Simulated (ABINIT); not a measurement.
# LiBr (Fm-3m): changed settings of a GW run in ABINIT, part 2 of 2

A base run on LiBr (Fm-3m), then changed inputs.

ABINIT 10.8.3; PBE and many-body steps on it, plane waves. Known limits of the many-body steps: not at the basis limit; no spin-orbit coupling.

So far. Step 2 (Screening, 6×6×6 mesh, 161 bands, screening to 217.7 eV): Local fields lower ε∞ by 16 %. Step 3 (Base): The gap on the mesh goes from 4.94 eV to 7.11 eV, a correction of +2.17 eV.

**6. Fewer bands in the self-energy**

Level of this step: G0W0 on PBE, plane waves, norm-conserving pseudopotentials (ABINIT).

Input file run.abi:

```
acell 3*1.0 Angstrom
rprim 
  0.000000000000 2.750650000000 2.750650000000
  2.750650000000 0.000000000000 2.750650000000
  2.750650000000 2.750650000000 0.000000000000
ntypat 2
znucl 3 35
natom 2
typat 1 2
xred 
  0.000000000000 0.000000000000 0.000000000000
  0.500000000000 0.500000000000 0.500000000000
pp_dirpath "pseudos"
pseudos "Li.upf, Br.upf"
ecut 33
ngkpt 6 6 6
nshiftk 1
shiftk 0 0 0
kptopt 1
chksymbreak 0
istwfk *1
occopt 1
irdwfk 1
optdriver 4
nband 15
gwcalctyp 0
ecutsigx 33
symsigma 1
nkptgw 1
kptgw 
  0.0000000000 0.0000000000 0.0000000000
bdgw 
  3 9
ecuteps 8
irdscr 1
ppmodel 1
indata_prefix "in"
outdata_prefix "out"
tmpdata_prefix "tmp"
```

The run is started by

```console
$ OMP_NUM_THREADS=1 mpirun -n 4 abinit run.abi > log
```

The program printed:

```text
.Version 10.8.3 of ABINIT. v10.8.2 released Aug 2026.

 Symmetries : space group Fm -3 m (#225); Bravais cF (face-center cubic)
[... echo of the input left out ...]
== DATASET  1 ==================================================================
-   mpi_nproc: 4, omp_nthreads: 1 (-1 if OMP is not activated)

--- !DatasetInfo
iteration_state: {dtset: 1, }
dimensions: {natom: 2, nkpt: 16, mband: 15, nsppol: 1, nspinor: 1, nspden: 1, mpw: 2637, }
cutoff_energies: {ecut:  33.0, pawecutdg:  -1.0, }
electrons: {nelect:   1.00000000E+01, charge:   0.00000000E+00, occopt:   1.00000000E+00, tsmear:   1.00000000E-02, }

 SIGMA: Calculation of the GW corrections

 Based on a program developped by R.W. Godby, V. Olevano, G. Onida, and L. Reining.
 Incorporated in ABINIT by V. Olevano, G.-M. Rignanese, and M. Torrent.
.Using double precision arithmetic ; gwpc =  8

[... cell and pseudopotentials left out ...]
--------------------------------------------------------------------------------

 ==== K-mesh for the wavefunctions ====
 Number of points in the irreducible wedge :    16
[... list of points left out ...]
 Together with 48 symmetry operations and time-reversal symmetry
 yields   216 points in the full Brillouin Zone.

 ==== Q-mesh for screening function ====
 Number of points in the irreducible wedge :    16
[... list of points left out ...]
 Together with 48 symmetry operations and time-reversal symmetry
 yields   216 points in the full Brillouin Zone.

 vcoul_init : cutoff-mode = AUXILIARY_FUNCTION
 q-points for optical limit:   1
     1)      0.000010    0.000020    0.000030
 setmesh: FFT mesh size selected  =    40x   40x   40
          total number of points  =        64000

 Number of electrons calculated from density =   10.0000; Expected =   10.0000
[...]
number of q-points in BZ                          216
 number of frequencies for dSigma/dE                 9
 frequency step for dSigma/dE [eV]                0.25
 number of omega for Sigma on real axis              0
 max omega for Sigma on real axis  [eV]           0.00
 zcut for avoiding poles [eV]                     0.10

 EPSILON^-1 parameters (SCR file):
 dimension of the eps^-1 matrix on file            307
 dimension of the eps^-1 matrix used               307
 number of plane-waves for wavefunctions          2637
 number of bands                                   161
 number of q-points in IBZ                          16
 number of frequencies                               2
 number of real frequencies                          1
 number of imag frequencies                          1

 matrix elements of self-energy operator (all in [eV])

 Perturbative Calculation

--- !SelfEnergy_ee
iteration_state: {dtset: 1, }
kpoint     : [   0.000,    0.000,    0.000, ]
spin       : 1
KS_gap     :    4.938
QP_gap     :    6.732
Delta_QP_KS:    1.794
data: !SigmaeeData |
     Band     E0 <VxcDFT>   SigX SigC(E0)      Z dSigC/dE  Sig(E)    E-E0       E
        3   0.621 -13.197 -16.770   2.878   0.816  -0.225 -13.764  -0.568   0.054
        4   0.621 -13.197 -16.770   2.878   0.816  -0.225 -13.764  -0.568   0.054
        5   0.621 -13.197 -16.770   2.878   0.816  -0.225 -13.764  -0.568   0.054
        6   5.559  -8.505  -4.368  -2.693   0.849  -0.177  -7.279   1.226   6.785
        7  11.140  -8.415  -3.746  -2.572   0.850  -0.176  -6.631   1.783  12.923
        8  11.140  -8.415  -3.746  -2.572   0.850  -0.176  -6.631   1.783  12.923
        9  11.140  -8.415  -3.746  -2.572   0.850  -0.176  -6.631   1.783  12.923

== END DATASET(S) ==============================================================
================================================================================

 -outvars: echo values of variables after computation  --------
           etotal      0.0000000000E+00
            nband          15
             nkpt          16
          spgroup         225
 [... the other variables as echoed above ...]

 Calculation completed.
```

Wall time 4.8 s (4 MPI ranks of Intel Xeon Platinum 8488C (Sapphire Rapids), shared host); peak memory 0.9 GiB; 18 s of CPU time.

Numbers from this step:

- G0W0 gap on the points computed: 6.731 eV
- starting gap on the mesh: 4.938 eV
- k of the valence top: 0, 0, 0
- k of the conduction bottom: 0, 0, 0
- Z at the valence top: 0.816
- Z at the conduction bottom: 0.849
- least direct G0W0 gap on the computed points: 6.731 eV

**7. No symmetry in the self-energy**

run.abi: that of step 6 with these lines changed.

```diff
@@ -24,6 +24,6 @@
 optdriver 4
-nband 15
+nband 161
 gwcalctyp 0
 ecutsigx 33
-symsigma 1
+symsigma 0
 nkptgw 1
```

The program printed:

```text
.Version 10.8.3 of ABINIT. v10.8.2 released Aug 2026.

 Symmetries : space group Fm -3 m (#225); Bravais cF (face-center cubic)
[... echo of the input left out ...]
== DATASET  1 ==================================================================
-   mpi_nproc: 4, omp_nthreads: 1 (-1 if OMP is not activated)

--- !DatasetInfo
iteration_state: {dtset: 1, }
dimensions: {natom: 2, nkpt: 16, mband: 161, nsppol: 1, nspinor: 1, nspden: 1, mpw: 2637, }
cutoff_energies: {ecut:  33.0, pawecutdg:  -1.0, }
[...]
7  11.140  -8.415  -3.746  -3.733   0.833  -0.201  -7.635   0.779  11.919
        8  11.140  -8.415  -3.746  -3.733   0.833  -0.201  -7.635   0.779  11.919
        9  11.140  -8.415  -3.746  -3.733   0.833  -0.201  -7.635   0.779  11.919

== END DATASET(S) ==============================================================
================================================================================

 -outvars: echo values of variables after computation  --------
           etotal      0.0000000000E+00
            nband         161
             nkpt          16
          spgroup         225
 [... the other variables as echoed above ...]

 Calculation completed.
```

Elapsed: 3.9 min, on 4 MPI ranks; peak memory 2 GiB.

Numbers from this step:

| Property | Result |
| --- | --- |
| G0W0 gap on the points computed | 7.106 eV |
| starting gap on the mesh | 4.938 eV |
| k of the valence top | 0, 0, 0 |
| k of the conduction bottom | 0, 0, 0 |
| least direct G0W0 gap on the computed points | 7.106 eV |

Against G0W0 in ABINIT (6×6×6 mesh, 161 bands, screening to 217.7 eV, Godby-Needs plasmon pole), the gap moves by +0.000 eV.

**8. More bands than the file holds**

run.abi: that of step 7 with these lines changed.

```diff
@@ -24,6 +24,6 @@
 optdriver 4
-nband 161
+nband 483
 gwcalctyp 0
 ecutsigx 33
-symsigma 0
+symsigma 1
 nkptgw 1
```

The program printed:

```text
.Version 10.8.3 of ABINIT. v10.8.2 released Aug 2026.

 Symmetries : space group Fm -3 m (#225); Bravais cF (face-center cubic)
================================================================================
 Values of the parameters that define the memory need of the present run
     intxc =       0    ionmov =       0      iscf =       7    lmnmax =       6
     lnmax =       6     mgfft =      40  mpssoang =       3    mqgrid =    3001
     natom =       2  nloc_mem =       1    nspden =       1   nspinor =       1
    nsppol =       1      nsym =      48    n1xccc =    2501    ntypat =       2
    occopt =       1   xclevel =       2
-    mband =         483        mffmem =           1         mkmem =           4
       mpw =        2637          nfft =       64000          nkpt =          16
================================================================================
  Rough estimation (10% accuracy) of disk space for files :
================================================================================

--------------------------------------------------------------------------------
------------- Echo of variables that govern the present computation ------------
--------------------------------------------------------------------------------
 -outvars: echo values of preprocessed input variables --------
            acell      1.8897261259E+00  1.8897261259E+00  1.8897261259E+00 Bohr

             bdgw           3       9
      chksymbreak           0
             ecut      3.30000000E+01 Hartree
          ecuteps      8.00000000E+00 Hartree
         ecutsigx      3.30000000E+01 Hartree
          ecutwfn      3.30000000E+01 Hartree
-          fftalg         312
           irdscr           1
           irdwfk           1

              ixc     -101130
[...]
SIGMA: Calculation of the GW corrections

 Based on a program developped by R.W. Godby, V. Olevano, G. Onida, and L. Reining.
 Incorporated in ABINIT by V. Olevano, G.-M. Rignanese, and M. Torrent.
.Using double precision arithmetic ; gwpc =  8

 Real(R)+Recip(G) space primitive vectors, cartesian coordinates (Bohr,Bohr^-1):
 R(1)=  0.0000000  5.1979752  5.1979752  G(1)= -0.0961913  0.0961913  0.0961913
 R(2)=  5.1979752  0.0000000  5.1979752  G(2)=  0.0961913 -0.0961913  0.0961913
 R(3)=  5.1979752  5.1979752  0.0000000  G(3)=  0.0961913  0.0961913 -0.0961913
 Unit cell volume ucvol=  2.8088762E+02 bohr^3
 Angles (23,13,12)=  6.00000000E+01  6.00000000E+01  6.00000000E+01 degrees

--- Pseudopotential description ------------------------------------------------
- Li Generated using ONCVPSP code by D. R. Hamann
-  3.00000   3.00000  171031                  znucl, zion, pspdat
12 -101130 1 -1 1944                          pspcod,pspxc,lmax,lloc,mmax
     nproj     2     2     0
  pspatm : epsatm=    2.74360059
         --- l  ekb(1:nproj) -->
[...]
pspatm: atomic psp has been read  and splines computed

- Br Generated using ONCVPSP code by D. R. Hamann
- 35.00000   7.00000  171031                  znucl, zion, pspdat
12 -101130 2 -1 1098                          pspcod,pspxc,lmax,lloc,mmax
     nproj     2     2     2
  pspatm : epsatm=   11.64859065
         --- l  ekb(1:nproj) -->
[...]
1    5.292495    0.880691
             2    2.589748    0.385882
 pspatm: atomic psp has been read  and splines computed

   1.43921912E+02                                ecore*ucvol(ha*bohr**3)
--------------------------------------------------------------------------------

--- !ERROR
message: |
    Number of bands stored WFK file is less than required.
    WFK mband: 169, self-energy nband: 483

--- !ERROR
message: |
    Number of bands stored WFK file is less than required.
    WFK mband: 169, self-energy nband: 483

--- from the log ---
Number of bands stored WFK file is less than required.
    WFK mband: 169, self-energy nband: 483
```

It took 1.9 s on 4 MPI ranks; peak memory 0.06 GiB.

The run stopped with an error after 1.9 s.

The program's words: Number of bands stored WFK file is less than required. WFK mband: 169, self-energy nband: 483

The fault put into this input: more bands than the file holds.

**9. Contour deformation on a plasmon-pole file**

run.abi: that of step 8 with these lines changed.

```diff
@@ -24,4 +24,4 @@
 optdriver 4
-nband 483
-gwcalctyp 0
+nband 161
+gwcalctyp 2
 ecutsigx 33
@@ -35,3 +35,2 @@
 irdscr 1
-ppmodel 1
 indata_prefix "in"
```

The program printed:

```text
.Version 10.8.3 of ABINIT. v10.8.2 released Aug 2026.

 Symmetries : space group Fm -3 m (#225); Bravais cF (face-center cubic)
================================================================================
 Values of the parameters that define the memory need of the present run
     intxc =       0    ionmov =       0      iscf =       7    lmnmax =       6
     lnmax =       6     mgfft =      40  mpssoang =       3    mqgrid =    3001
     natom =       2  nloc_mem =       1    nspden =       1   nspinor =       1
    nsppol =       1      nsym =      48    n1xccc =    2501    ntypat =       2
    occopt =       1   xclevel =       2
-    mband =         161        mffmem =           1         mkmem =           4
       mpw =        2637          nfft =       64000          nkpt =          16
================================================================================
  Rough estimation (10% accuracy) of disk space for files :
================================================================================

--------------------------------------------------------------------------------
------------- Echo of variables that govern the present computation ------------
--------------------------------------------------------------------------------
 -outvars: echo values of preprocessed input variables --------
            acell      1.8897261259E+00  1.8897261259E+00  1.8897261259E+00 Bohr

             bdgw           3       9
      chksymbreak           0
             ecut      3.30000000E+01 Hartree
          ecuteps      8.00000000E+00 Hartree
         ecutsigx      3.30000000E+01 Hartree
          ecutwfn      3.30000000E+01 Hartree
-          fftalg         312
        gwcalctyp           2
           irdscr           1
           irdwfk           1

[...]
setmesh: FFT mesh size selected  =    40x   40x   40
          total number of points  =        64000

 Number of electrons calculated from density =   10.0000; Expected =   10.0000
 average of density, n =  0.035601
 r_s =    1.8857
 omega_plasma =   18.2008 [eV]

 === KS Band Gaps ===
  >>>> For spin  1
   Minimum direct gap =   4.9381 [eV], located at k-point      :   0.0000  0.0000  0.0000
   Fundamental gap    =   4.9381 [eV], Top of valence bands at :   0.0000  0.0000  0.0000
                                       Bottom of conduction at :   0.0000  0.0000  0.0000
 SIGMA fundamental parameters:
 CONTOUR DEFORMATION
 number of plane-waves for SigmaX                 2637
 number of plane-waves for SigmaC and W            307
 number of plane-waves for wavefunctions          2637
 number of bands                                   161
 number of independent spin polarizations            1
 number of spinorial components                      1
 number of k-points in IBZ                          16
 number of q-points in IBZ                          16
 number of symmetry operations                      48
 number of k-points in BZ                          216
 number of q-points in BZ                          216
 number of frequencies for dSigma/dE                 9
 frequency step for dSigma/dE [eV]                0.25
 number of omega for Sigma on real axis              0
 max omega for Sigma on real axis  [eV]           0.00
 zcut for avoiding poles [eV]                     0.10

 EPSILON^-1 parameters (SCR file):
 dimension of the eps^-1 matrix on file            307
 dimension of the eps^-1 matrix used               307
 number of plane-waves for wavefunctions          2637
 number of bands                                   161
 number of q-points in IBZ                          16
 number of frequencies                               2
 number of real frequencies                          1
 number of imag frequencies                          1

 matrix elements of self-energy operator (all in [eV])

 Perturbative Calculation

--- !ERROR
message: |
    Fatal error

--- !ERROR
message: |
    Fatal error

--- from the log ---
Fatal error
```

The job ended after 2.5 s (4 MPI ranks; peak memory 0.26 GiB).

The run stopped with an error after 2.5 s.

The fault put into this input: contour deformation on a plasmon-pole file.

**10. Side by side**

Times are wall times on 4 MPI ranks of Intel Xeon Platinum 8488C (Sapphire Rapids), shared host, good to a factor of about two. A run's time includes the screening step that it read.

```
                                 run   mesh  bands  screening cutoff (eV)  DFT gap (eV)  gap on the mesh (eV)  direct (eV)  ε∞ used     time
                                base  6×6×6    161                  217.7         4.938                 7.106        7.106     3.17    3 min
                     exchange cutoff  6×6×6    161                  217.7         4.938                 7.211        7.211     3.17  2.7 min
smaller part of the screening matrix  6×6×6    161                   54.4         4.938                 6.756        6.756     3.17  2.7 min
      fewer bands in the self-energy  6×6×6     15                  217.7         4.938                 6.731        6.731     3.17  2.7 min
      no symmetry in the self-energy  6×6×6    161                  217.7         4.938                 7.106        7.106     3.17  6.5 min
```

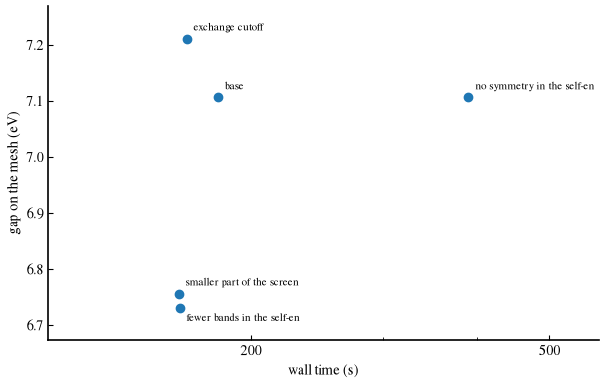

Result against wall time.

**11. Results**

| Item | Value |
| --- | --- |
| base | 7.106 eV |
| exchange cutoff | 7.211 eV |
| smaller part of the screening matrix | 6.756 eV |
| fewer bands in the self-energy | 6.731 eV |
| no symmetry in the self-energy | 7.106 eV |
| known limits | not at the basis limit; no spin-orbit coupling |

In words: Exchange cutoff: +0.105 eV against base (keys changed: ecutsigx). Smaller part of the screening matrix: −0.350 eV against base (keys changed: ecuteps). Fewer bands in the self-energy: −0.375 eV against base (keys changed: nband). No symmetry in the self-energy: no change against base (keys changed: symsigma). Bands and cutoff are finite, so the gap is not at the basis limit. The miss can reach some tenths of an eV and take either sign; the mesh is an error of its own. In the G0W0 runs levels were corrected at 1 k point alone, so a gap called «on the mesh» is the least over those, and an edge elsewhere would be missed. The many-body steps are scalar-relativistic: spin-orbit coupling is not in them.

[Paths, hosts, dates, memory and timing lines, banners, echoed tables and standing remarks are left out of the program output.]

[Logs are printed without paths, hosts, clocks, repeated set-up lines and the standing remarks that a program may print on its own settings, such as how far it seeks lower states.]

[Runs of the session that timed out or met a known fault of the program may be left out.]

[Hosts, paths, dates, database ids (printed as entryN), source tags and the programs' standing remarks are cut or masked in the printed files.]

[G0W0 gaps are taken among the corrected bands and points alone; a level outside them can change the order at an edge.]

[Where the unnamed code stands beside ABINIT at settings called matched, ABINIT's density can come from a denser mesh and the files from another edition; pairs whose starting gaps differed by over 0.03 eV were left out, so agreement reads better than it is.]
